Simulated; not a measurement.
# HF: geometry relaxation

System: HF.
Method: RKS PBE0-D4/def2-TZVP.

Figures and captions count atoms from 1; the log counts them from 0 in places.

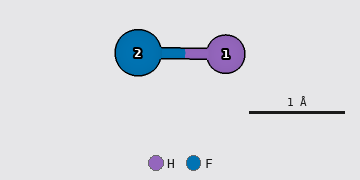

**Figure 1.** The starting structure (ball-and-stick view, seen at a tilt; atoms are numbered from 1 in the order of the input).

### Input
```yaml
crystal:
  periodic: [false, false, false]
  atoms:
    - {symbol: H, position_ang: [1.800379, -0.123853, 0.420572]}
    - {symbol: F, position_ang: [2.556423, -0.691402, 0.400753]}
basis:
  gaussian: {orbitals: def2-TZVP}
hamiltonian: {xc: pbe0, dispersion: d4}
relax: {f_tol: 0.005, max_steps: 200}
```

Run as:
```bash
dft run in.yaml --threads 4 --pin off --events-out ev --progress --plain --max-ram 9574MiB
```

### The program's output
```
Functional definition: PBE0
  name "PBE0"
  cite "Adamo & Barone, J. Chem. Phys. 110, 6158 (1999) doi:10.1063/1.478522"
  cite "Perdew, Burke & Ernzerhof, Phys. Rev. Lett. 77, 3865 (1996) doi:10.1103/PhysRevLett.77.3865"
  parent pbe
  parameter a = 0.25
  parameter kappa = 0.804
  parameter beta = 0.06672455060314922
  exchange = (1 - a)*pbe_x(kappa = kappa, mu = beta*pi^2/3) + a*exact_x
  correlation = pbe_c(beta = beta)
200 factors; their error is unknown
mean field evaluation 1: about -2730.3991 eV, gradient 3.1e1 eV
mean field evaluation 2: about -2729.0404 eV, gradient 4.6e1 eV
mean field evaluation 4: about -2731.7704 eV, gradient 1.4e-1 eV
mean field evaluation 8: about -2731.7831 eV, gradient 1.1e-2 eV
mean field -2731.78309448 eV, -100.3911770529 hartree, gradient 6.8e-6 eV, S^2 0.000000; 0 other end points of the search recorded, 0 dependent functions left out
the calculation of the forces begins
reference -2731.78310328 eV, -100.3911773763 hartree; 5, 5 occupied and 32, 32 virtual orbitals, 200 factors
relax step   1: F+E_penalty+E_count = -2731.78461612 eV  Δ(F+E_penalty+E_count) = +0.000e0 eV  max|allowed force component| = 1.130e0 eV/Å  Δτ_max = 0.0000 Å  (21 SCF iters, accepted)
these checks for a lower state are left out or cut short: starts, cluster_reference, orbital_swaps, neighbouring_geometries, increment
200 factors; their error is unknown
mean field evaluation 16: about -2731.7881 eV, gradient 4.5e-3 eV
mean field -2731.80077875 eV, -100.3918269379 hartree, gradient 2.5e-5 eV, S^2 0.000000; 0 other end points of the search recorded, 0 dependent functions left out
the calculation of the forces begins
reference -2731.80078727 eV, -100.3918272510 hartree; 5, 5 occupied and 32, 32 virtual orbitals, 200 factors
relax step   2: F+E_penalty+E_count = -2731.80229386 eV  Δ(F+E_penalty+E_count) = -1.768e-2 eV  max|allowed force component| = 2.636e-1 eV/Å  Δτ_max = 0.0100 Å  (24 SCF iters, accepted)
these checks for a lower state are left out or cut short: starts, cluster_reference, orbital_swaps, neighbouring_geometries, increment
200 factors; their error is unknown
mean field -2731.80169576 eV, -100.3918606375 hartree, gradient 2.5e-5 eV, S^2 0.000000; 0 other end points of the search recorded, 0 dependent functions left out
the calculation of the forces begins
reference -2731.80170419 eV, -100.3918609473 hartree; 5, 5 occupied and 32, 32 virtual orbitals, 200 factors
relax step   3: F+E_penalty+E_count = -2731.80320893 eV  Δ(F+E_penalty+E_count) = -9.151e-4 eV  max|allowed force component| = 1.835e-2 eV/Å  Δτ_max = 0.0030 Å  (25 SCF iters, accepted)
these checks for a lower state are left out or cut short: starts, cluster_reference, orbital_swaps, neighbouring_geometries, increment
200 factors; their error is unknown
mean field evaluation 32: about -2731.7890 eV, gradient 2.0e-5 eV
mean field -2731.80169959 eV, -100.3918607783 hartree, gradient 2.5e-5 eV, S^2 0.000000; 0 other end points of the search recorded, 0 dependent functions left out
the calculation of the forces begins
reference -2731.80170803 eV, -100.3918610885 hartree; 5, 5 occupied and 32, 32 virtual orbitals, 200 factors
relax step   4: F+E_penalty+E_count = -2731.80321292 eV  Δ(F+E_penalty+E_count) = -3.992e-6 eV  max|allowed force component| = 5.134e-3 eV/Å  Δτ_max = 0.0002 Å  (25 SCF iters, accepted)
these checks for a lower state are left out or cut short: starts, cluster_reference, orbital_swaps, neighbouring_geometries, increment
200 factors; their error is unknown
mean field -2731.80169997 eV, -100.3918607921 hartree, gradient 2.5e-5 eV, S^2 0.000000; 0 other end points of the search recorded, 0 dependent functions left out
the calculation of the forces begins
reference -2731.80170840 eV, -100.3918611022 hartree; 5, 5 occupied and 32, 32 virtual orbitals, 200 factors
relax step   5: F+E_penalty+E_count = -2731.80321326 eV  Δ(F+E_penalty+E_count) = -3.397e-7 eV  max|allowed force component| = 3.878e-6 eV/Å  Δτ_max = 0.0001 Å  (25 SCF iters, accepted)
200 factors; their error is unknown
mean field evaluation 64: about -2731.8017 eV, gradient 1.7e-4 eV
```

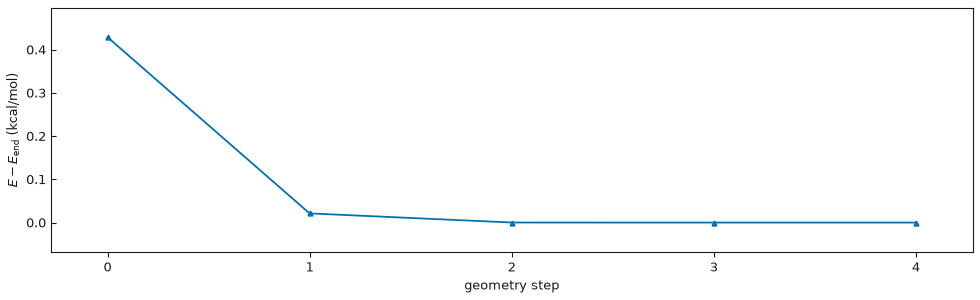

**Figure 2.** Progress of the relaxation, step by step (the first geometry is step 0 here and step 1 in the log). Over 4 geometry steps the energy falls by 0.43 kcal/mol. Largest force component: 1.1 eV/Å at the start, under 0.0001 eV/Å at the end. The largest moves after the best rigid fit, 0.013 Å, are those of H1 and F2. By element the largest moves are F 0.013 Å, H 0.013 Å. Among the contacts that change: H1–F2 0.946 → 0.920 Å. (Atoms are counted from 1 in the order of the input.)

```
mean field -2731.80169997 eV, -100.3918607921 hartree, gradient 2.5e-5 eV, S^2 0.000000; 1 other end points of the search recorded, 0 dependent functions left out
the calculation of the forces begins
reference -2731.80170840 eV, -100.3918611022 hartree; 5, 5 occupied and 32, 32 virtual orbitals, 200 factors
Total energy: -2731.80322170 eV, -100.3919167147 hartree
Atom 0 at     1.810581    -0.131511     0.420305 Å, force     0.000004    -0.000003    -0.000000 eV/Å
Atom 1 at     2.546221    -0.683744     0.401020 Å, force    -0.000004     0.000003     0.000000 eV/Å
Dipole moment:    -0.320484     0.240582     0.008401 e Å
```

### Trajectory as extended XYZ (Å, eV, eV/Å), 5 frames, from step=1 to step=5
```
2
Properties=species:S:1:pos:R:3:forces:R:3 step=1 energy=-2731.78462
H     1.8004   -0.1239    0.4206    1.1302  -0.8484  -0.0296
F     2.5564   -0.6914    0.4008   -1.1302   0.8484   0.0296
2
Properties=species:S:1:pos:R:3:forces:R:3 step=2 energy=-2731.80229
H     1.8084   -0.1298    0.4204    0.2636  -0.1979  -0.0069
F     2.5484   -0.6854    0.4010   -0.2636   0.1979   0.0069
2
Properties=species:S:1:pos:R:3:forces:R:3 step=3 energy=-2731.80321
H     1.8107   -0.1316    0.4203   -0.0184   0.0138   0.0005
F     2.5461   -0.6836    0.4010    0.0184  -0.0138  -0.0005
2
Properties=species:S:1:pos:R:3:forces:R:3 step=4 energy=-2731.80321
H     1.8105   -0.1315    0.4203    0.0051  -0.0039  -0.0001
F     2.5463   -0.6838    0.4010   -0.0051   0.0039   0.0001
2
Properties=species:S:1:pos:R:3:forces:R:3 step=5 energy=-2731.80321
H     1.8106   -0.1315    0.4203    0.0000   0.0000   0.0000
F     2.5462   -0.6837    0.4010    0.0000   0.0000   0.0000
```

### Summary

| quantity | value |
| --- | --- |
| outcome | converged |
| total energy | −2731.8032 eV |
| mean-field energy | −2731.8017 eV |
| dispersion energy | −0.0015 eV |
| SCF solution under orbital rotations | stable |
| largest force (length of the vector) at the end | under 0.001 eV/Å |
| dipole moment | 1.93 D |
| hardware | 4 threads of Arm Neoverse V2, 23 GiB of memory available, shared host |
| wall time | 0.55 s (CPU time 1.4 s) |
| peak memory | 0.4 GiB |
